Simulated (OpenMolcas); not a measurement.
**Multiconfigurational calculation for Ni³⁺**

Ni³⁺, among 6 point charges of −2 e at 1.91 Å, octahedron (Oh), whose field is part of the energies. Computed at this level: state-averaged CASSCF, active space 7 electrons in the shell 3d, basis ANO-RCC-VTZP, DKH2 scalar Hamiltonian, spin-orbit coupling by RASSI with atomic mean-field integrals (OpenMolcas).

**Summary**

- outcome: converged
- energy of the lowest spin-free term: −1526.99730 hartree
- energy of the lowest spin-orbit level: −1527.00193 hartree
- largest spread among components of a term: 0.0 cm⁻¹
- hardware: 1 CPU thread, shared host
- wall time: 10 s

**Notes**

Without dynamic correlation the splittings between terms come out too large, often by 20 to 50 %. To bear in mind: point charges lack covalency, field too small at true ligand charges; small active space favours high spin, ground spin may be wrong.

**Input file**
```
&GATEWAY
Coord
1

Ni 0.0 0.0 0.0
Basis=ANO-RCC-VTZP
Group=XYZ
NoMove
AngMom=0.0 0.0 0.0
AMFI
XField
3 Angstrom 0
1.910000 0.000000 0.000000 -2.000000
0.000000 1.910000 0.000000 -2.000000
0.000000 0.000000 1.910000 -2.000000
&SEWARD
&RASSCF
FileOrb=start.orb
Symmetry=1
Spin=4
nActEl=7 0 0
Inactive=3 6
Ras2=5 0
CIRoot=10 10 1
SDav=10
CIMx=300
Iter=120 100
PrWF=0.3
OrbListing=Nothing
MaxOrb=0
>>> COPY $Project.JobIph JOB001
&RASSCF
FileOrb=start.orb
Symmetry=1
Spin=2
nActEl=7 0 0
Inactive=3 6
Ras2=5 0
CIRoot=40 40 1
SDav=40
CIMx=300
Iter=120 100
PrWF=0.3
OrbListing=Nothing
MaxOrb=0
>>> COPY $Project.JobIph JOB002
&RASSI
NrOfJobIphs=2 10 40
1 2 3 4 5 6 7 8 9 10
1 2 3 4 5 6 7 8 9 10 11 12 13 14 15 16 17 18 19 20 21 22 23 24 25 26 27
28 29 30 31 32 33 34 35 36 37 38 39 40
IphNames
JOB001
JOB002
EJob
SpinOrbit
DIPRint=1.0
SOCoupling=1000.0
Subsets=2
Property=9
'ANGMOM' 1 'ANGMOM' 2 'ANGMOM' 3 'MLTPL  1' 1 'MLTPL  1' 2 'MLTPL  1' 3
'AMFI' 1 'AMFI' 2 'AMFI' 3
SOProperty=3
'ANGMOM' 1 'ANGMOM' 2 'ANGMOM' 3
```

The file start.orb holds starting orbitals from an earlier step. A driver script formed the levels outside the program, from RASSI's spin-orbit matrix and the active-space energies, averaged over the components of each term or state.

**The program's output (extracts)**
```
--- SEWARD ---
Basis set label: NI.ANO-RCC...6S5P3D2F1G.

      Electronic valence basis set:
      ------------------
      Associated Effective Charge  28.000000 au
      Associated Actual Charge     28.000000 au
      Nuclear Model: Point charge

      Shell  nPrim  nBasis  Cartesian Spherical Contaminant
         s      21       6        X
         p      15       5        X
         d      10       3                 X
         f       6       2                 X
         g       4       1                 X
                  Relativistic Douglas-Kroll-Hess integrals:
                    - DKH order of Hamiltonian: 2
                    - DKH order of Properties : 0
                  Atomic mean-field integrals
--- RASSCF ---
Wave function specifications:
      -----------------------------

      Number of closed shell electrons          18
      Number of electrons in active shells       7
      Max number of holes in RAS1 space          0
      Max nr of electrons in RAS3 space          0
      Number of inactive orbitals                9
      Number of active orbitals                  5
      Number of secondary orbitals              45
      Spin quantum number                      1.5
      State symmetry                             1
Orbital specifications:
      -----------------------

      Symmetry species                           1   2
                                                ag  au
      Frozen orbitals                            0   0
      Inactive orbitals                          3   6
      Active orbitals                            5   0
      RAS1 orbitals                              0   0
      RAS2 orbitals                              5   0
      RAS3 orbitals                              0   0
      Secondary orbitals                        22  23
      Deleted orbitals                           0   0
      Number of basis functions                 30  29
      Number of CSFs                            10
      Number of root(s) required                10
      Iter CI   SX   CI       RASSCF       Energy    max ROT     max BLB   max BLB  Level Ln srch  Step   QN
          iter iter root      energy       change     param      element    value   shift minimum  type update
 Nr of preliminary CI iterations:   1
      Total energies have been shifted. Add                -1000.00 au
        1   1   10    0  -526.51174418    0.00E+00  -1.74E-01*   6  14 1  6.64E-01*  0.00   0.00    SX    NO
        2   1   10    0  -526.86472480   -3.53E-01* -4.55E-02    5  11 2  4.08E-01*  0.45   0.00    SX    NO
        3   1    9    0  -526.93614597   -7.14E-02* -3.67E-02    4  10 2 -1.75E-01*  0.19   0.00    SX    NO
        4   1    9    0  -526.95032900   -1.42E-02*  2.10E-02    6  12 2  1.17E-01*  0.34   0.00    SX    NO
        5   1    9    0  -526.95638164   -6.05E-03*  7.63E-03    5  11 2 -6.76E-02*  0.25   0.63    QN   YES
        6   1    7    0  -526.95948984   -3.11E-03*  9.71E-05    4  10 2 -1.28E-03*  0.28   1.02    QN   YES
        7   1    5    0  -526.95949081   -9.63E-07* -1.95E-05    3  11 1  5.94E-05   0.28   1.03    QN   YES
        8   1    4    0  -526.95949081   -6.00E-09   5.77E-06    7  15 1 -1.48E-05   0.28   1.23    QN   YES
      Convergence after  8 iterations
        9   1    4    0  -526.95949081   -3.29E-10   5.77E-06    6  15 2 -1.31E-06   0.28   1.23    QN   YES
      Natural orbitals and occupation numbers for root  1
      sym 1:   1.000000   1.841980   1.158020   1.841980   1.158020
      Natural orbitals and occupation numbers for root  2
      sym 1:   1.899505   1.100495   1.100495   1.899505   1.000000
      Natural orbitals and occupation numbers for root  3
      sym 1:   1.900453   1.900453   1.000000   1.099547   1.099547
::    RASSCF root number  1 Total energy:  -1526.99729964
::    RASSCF root number  2 Total energy:  -1526.99729964
::    RASSCF root number  3 Total energy:  -1526.99729964
::    RASSCF root number  4 Total energy:  -1526.98615225
::    RASSCF root number  5 Total energy:  -1526.98615225
::    RASSCF root number  6 Total energy:  -1526.98615225
::    RASSCF root number  7 Total energy:  -1526.97246144
::    RASSCF root number  8 Total energy:  -1526.89069700
::    RASSCF root number  9 Total energy:  -1526.89069700
::    RASSCF root number 10 Total energy:  -1526.89069700
--- RASSCF ---
Wave function specifications:
      -----------------------------

      Number of closed shell electrons          18
      Number of electrons in active shells       7
      Max number of holes in RAS1 space          0
      Max nr of electrons in RAS3 space          0
      Number of inactive orbitals                9
      Number of active orbitals                  5
      Number of secondary orbitals              45
      Spin quantum number                      0.5
      State symmetry                             1
Orbital specifications:
      -----------------------

      Symmetry species                           1   2
                                                ag  au
      Frozen orbitals                            0   0
      Inactive orbitals                          3   6
      Active orbitals                            5   0
      RAS1 orbitals                              0   0
      RAS2 orbitals                              5   0
      RAS3 orbitals                              0   0
      Secondary orbitals                        22  23
      Deleted orbitals                           0   0
      Number of basis functions                 30  29
      Number of CSFs                            40
      Number of root(s) required                40
      Iter CI   SX   CI       RASSCF       Energy    max ROT     max BLB   max BLB  Level Ln srch  Step   QN
          iter iter root      energy       change     param      element    value   shift minimum  type update
 Nr of preliminary CI iterations:   1
      Total energies have been shifted. Add                -1000.00 au
        1   1    7    0  -526.81724321    0.00E+00   4.78E-03    8  16 1 -1.57E-02*  0.28   0.00    SX    NO
        2   1    8    0  -526.81755012   -3.07E-04*  1.11E-03    4  12 2 -1.16E-02*  0.26   0.00    SX    NO
        3   1    8    0  -526.81758937   -3.93E-05*  9.55E-04    4  12 2  4.69E-03*  0.27   0.00    SX    NO
        4   1    8    0  -526.81760189   -1.25E-05*  5.52E-04    4  12 2 -3.44E-03*  0.27   0.00    SX    NO
        5   1    8    0  -526.81760656   -4.67E-06*  2.15E-04    4  12 2  2.02E-03*  0.27   0.62    QN   YES
        6   1    5    0  -526.81760948   -2.92E-06*  2.76E-06    3  11 1  1.20E-05   0.27   1.00    QN   YES
        7   1    4    0  -526.81760948   -2.59E-10  -7.46E-07    4  12 2 -3.44E-06   0.27   1.27    QN   YES
      Convergence after  7 iterations
        8   1    4    0  -526.81760948   -1.52E-11  -7.46E-07    8  16 1  1.60E-07   0.27   1.27    QN   YES
      Natural orbitals and occupation numbers for root  1
      sym 1:   1.784838   1.711661   0.559468   1.783082   1.160951
      Natural orbitals and occupation numbers for root  2
      sym 1:   1.734883   1.808060   1.160951   1.736639   0.559468
      Natural orbitals and occupation numbers for root  3
      sym 1:   1.601230   1.478103   1.130707   1.492505   1.297455
::    RASSCF root number  1 Total energy:  -1526.89704790
::    RASSCF root number  2 Total energy:  -1526.89704790
::    RASSCF root number  3 Total energy:  -1526.89254787
::    RASSCF root number  4 Total energy:  -1526.89254787
::    RASSCF root number  5 Total energy:  -1526.89254787
::    RASSCF root number  6 Total energy:  -1526.89187357
::    RASSCF root number  7 Total energy:  -1526.89187357
::    RASSCF root number  8 Total energy:  -1526.89187357
::    RASSCF root number  9 Total energy:  -1526.88790028
::    RASSCF root number 10 Total energy:  -1526.86206966
::    RASSCF root number 11 Total energy:  -1526.86206966
::    RASSCF root number 12 Total energy:  -1526.86206966
::    RASSCF root number 13 Total energy:  -1526.85935441
::    RASSCF root number 14 Total energy:  -1526.85935441
::    RASSCF root number 15 Total energy:  -1526.85935441
::    RASSCF root number 16 Total energy:  -1526.85731277
::    RASSCF root number 17 Total energy:  -1526.85731277
::    RASSCF root number 18 Total energy:  -1526.85731277
::    RASSCF root number 19 Total energy:  -1526.85576280
::    RASSCF root number 20 Total energy:  -1526.85576280
::    RASSCF root number 21 Total energy:  -1526.84812482
::    RASSCF root number 22 Total energy:  -1526.84812482
::    RASSCF root number 23 Total energy:  -1526.84812482
::    RASSCF root number 24 Total energy:  -1526.84455201
::    RASSCF root number 25 Total energy:  -1526.84455201
::    RASSCF root number 26 Total energy:  -1526.84206383
::    RASSCF root number 27 Total energy:  -1526.84206383
::    RASSCF root number 28 Total energy:  -1526.84206383
::    RASSCF root number 29 Total energy:  -1526.76023002
::    RASSCF root number 30 Total energy:  -1526.76023002
--- RASSI ---
SPIN-FREE ENERGIES:
  (Shifted by EMIN (a.u.) =      -1526.9972996433)

 SF State       Relative EMIN(au)   Rel lowest level(eV)    D:o, cm**(-1)      L_eff

     1             0.0000000000        0.0000000000              0.0000         3.0
     2             0.0000000000        0.0000000000              0.0000         3.0
     3             0.0000000000        0.0000000000              0.0000         3.0
     4             0.0111473917        0.3033359812           2446.5697         3.0
     5             0.0111473917        0.3033359812           2446.5697         3.0
     6             0.0111473917        0.3033359812           2446.5697         3.0
     7             0.0248382049        0.6758819862           5451.3559         3.0
    11             0.1002517437        2.7279889207          22002.7145         4.0
    12             0.1002517437        2.7279889207          22002.7145         4.0
    13             0.1047517686        2.8504408357          22990.3558         4.0
    14             0.1047517686        2.8504408357          22990.3558         4.0
    15             0.1047517686        2.8504408357          22990.3558         4.0
    16             0.1054260768        2.8687896956          23138.3493         4.1
    17             0.1054260768        2.8687896956          23138.3493         4.1
    18             0.1054260768        2.8687896956          23138.3493         4.1
    10             0.1066026436        2.9008057109          23396.5759         1.0
     8             0.1066026436        2.9008057109          23396.5759         1.0
     9             0.1066026436        2.9008057109          23396.5759         1.0
    19             0.1093993649        2.9769083739          24010.3853         4.0
    20             0.1352299831        3.6797953020          29679.5507         2.8
    21             0.1352299831        3.6797953020          29679.5507         2.8
    22             0.1352299831        3.6797953020          29679.5507         2.8
    23             0.1379452382        3.7536811578          30275.4803         5.0
    24             0.1379452382        3.7536811578          30275.4803         5.0
    25             0.1379452382        3.7536811578          30275.4803         5.0
    26             0.1399868703        3.8092367974          30723.5668         4.7
    27             0.1399868703        3.8092367974          30723.5668         4.7
    28             0.1399868703        3.8092367974          30723.5668         4.7
    29             0.1415368473        3.8514138187          31063.7474         4.9
    30             0.1415368473        3.8514138187          31063.7474         4.9
    31             0.1491748215        4.0592536868          32740.0890         4.1
    32             0.1491748215        4.0592536868          32740.0890         4.1
    33             0.1491748215        4.0592536868          32740.0890         4.1
    34             0.1527476321        4.1564748153          33524.2302         2.2
    35             0.1527476321        4.1564748153          33524.2302         2.2
    36             0.1552358156        4.2241817379          34070.3234         2.5
    37             0.1552358156        4.2241817379          34070.3234         2.5
    38             0.1552358156        4.2241817379          34070.3234         2.5
    39             0.2370696252        6.4509931383          52030.7686         3.0
    40             0.2370696252        6.4509931383          52030.7686         3.0
Eigenvalues of complex Hamiltonian:
   -----------------------------------
  (Shifted by EMIN (a.u.) =      -1526.9972996433)

 SO State       Relative EMIN(au)   Rel lowest level(eV)    D:o, cm**(-1)     J-value

     1            -0.0046351137        0.0000000000              0.0000         3.5
     2            -0.0046351137        0.0000000000              0.0000         3.5
     3            -0.0028051875        0.0497948293            401.6224         2.9
     4            -0.0028051875        0.0497948293            401.6224         3.2
     5            -0.0028051875        0.0497948293            401.6224         3.6
     6            -0.0028051875        0.0497948293            401.6224         3.7
     7             0.0003503867        0.1356623761           1094.1909         3.1
     8             0.0003503867        0.1356623761           1094.1909         2.8
     9             0.0003503867        0.1356623761           1094.1909         3.2
    10             0.0003503867        0.1356623761           1094.1909         2.8
    11             0.0020479806        0.1818562598           1466.7697         2.4
    12             0.0020479806        0.1818562598           1466.7697         2.4
    13             0.0104501869        0.4104919406           3310.8408         2.9
    14             0.0104501869        0.4104919406           3310.8408         2.9
    15             0.0108136745        0.4203829426           3390.6171         2.6
    16             0.0108136745        0.4203829426           3390.6171         2.6
    17             0.0108136745        0.4203829426           3390.6171         3.1
    18             0.0108136745        0.4203829426           3390.6171         3.1
    19             0.0121960925        0.4580004537           3694.0228         2.1
    20             0.0121960925        0.4580004537           3694.0228         2.3
    21             0.0121960925        0.4580004537           3694.0228         2.1
    22             0.0121960925        0.4580004537           3694.0228         2.3
    23             0.0127328265        0.4726057290           3811.8223         2.4
    24             0.0127328265        0.4726057290           3811.8223         2.4
    25             0.0259407856        0.8320126057           6710.6342         2.3
    26             0.0259407856        0.8320126057           6710.6342         2.2
    27             0.0259407856        0.8320126057           6710.6342         2.2
    28             0.0259407856        0.8320126057           6710.6342         2.3
    29             0.0987433872        2.8130723186          22688.9584         3.5
    30             0.0987433872        2.8130723186          22688.9584         3.5
    31             0.0987433872        2.8130723185          22688.9584         3.5
    32             0.0987433872        2.8130723185          22688.9584         3.5
    33             0.1024112771        2.9128806851          23493.9671         3.7
    34             0.1024112771        2.9128806851          23493.9671         3.7
    35             0.1024112771        2.9128806851          23493.9671         3.5
    36             0.1024112771        2.9128806851          23493.9671         3.5
    37             0.1046744801        2.9744655763          23990.6828         2.0
    38             0.1046744801        2.9744655763          23990.6828         2.0
    39             0.1047706215        2.9770817170          24011.7834         1.4
    40             0.1047706215        2.9770817170          24011.7834         2.4
    41             0.1047706215        2.9770817170          24011.7834         2.5
Weights of the five most important spin-orbit-free states for each spin-orbit state.

 SO State  Total energy (au)           Spin-free states, spin, and weights
 -------------------------------------------------------------------------------------------------------
    1        -0.004635       1 1.5  0.3271    3 1.5  0.3271    2 1.5  0.3271    6 1.5  0.0056    5 1.5  0.0056
    2        -0.004635       1 1.5  0.3271    3 1.5  0.3271    2 1.5  0.3271    5 1.5  0.0056    6 1.5  0.0056
    3        -0.002805       3 1.5  0.4968    2 1.5  0.2685    1 1.5  0.1590    5 1.5  0.0287    4 1.5  0.0270
    4        -0.002805       2 1.5  0.4354    1 1.5  0.2644    3 1.5  0.2244    5 1.5  0.0267    4 1.5  0.0251
    5        -0.002805       3 1.5  0.3949    1 1.5  0.3647    2 1.5  0.1647    6 1.5  0.0279    4 1.5  0.0234
    6        -0.002805       1 1.5  0.4443    2 1.5  0.3637    3 1.5  0.1163    6 1.5  0.0307    4 1.5  0.0225
    7         0.000350       3 1.5  0.3594    2 1.5  0.3365    1 1.5  0.1509    6 1.5  0.0724    4 1.5  0.0531
    8         0.000350       1 1.5  0.4256    2 1.5  0.2127    3 1.5  0.2086    5 1.5  0.0634    4 1.5  0.0605
    9         0.000350       3 1.5  0.3558    2 1.5  0.3524    1 1.5  0.1387    6 1.5  0.0745    4 1.5  0.0383
   10         0.000350       1 1.5  0.4139    2 1.5  0.2275    3 1.5  0.2054    5 1.5  0.0760    4 1.5  0.0457
   11         0.002048       1 1.5  0.3230    2 1.5  0.3230    3 1.5  0.3230    6 1.5  0.0101    4 1.5  0.0101
   12         0.002048       1 1.5  0.3230    2 1.5  0.3230    3 1.5  0.3230    6 1.5  0.0101    5 1.5  0.0101
```

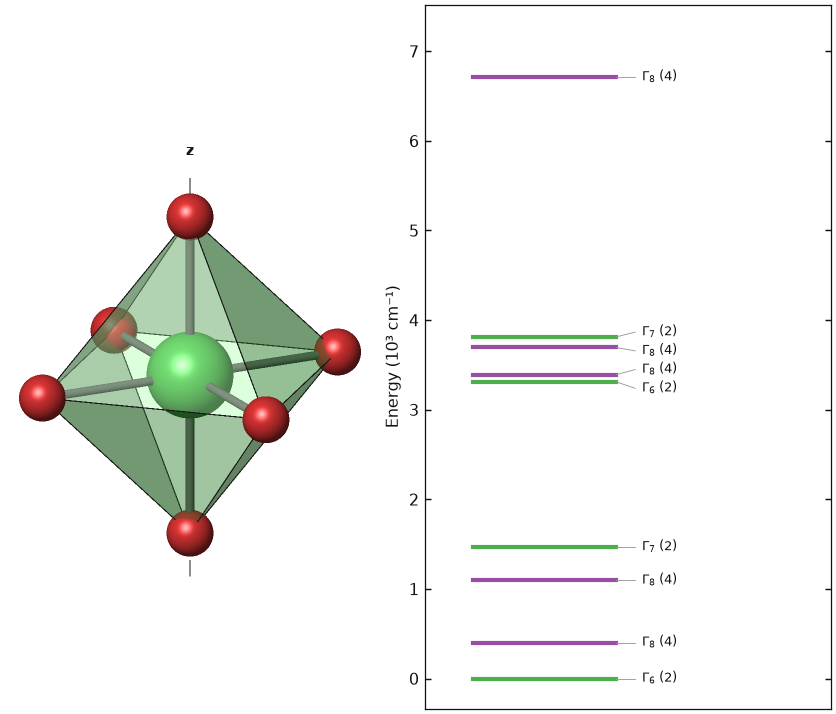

*Ni³⁺ (3d⁷) among 6 point charges of −2 e at 1.91 Å, arranged as: octahedron (Oh), with its levels. Labels give the representation in O, Td, D4 or D3 as the site allows (double group for half-integer spin) where it could be assigned and, in brackets, the degeneracy; spin-free states, where drawn, share the zero of the spin-orbit levels.*

The ground level is Γ₆, a Kramers doublet, 100 % from states of spin multiplicity 4. Its principal g values are 4.79, 4.79 and 4.79, isotropic. The next level lies at 402 cm⁻¹ (Γ₈).
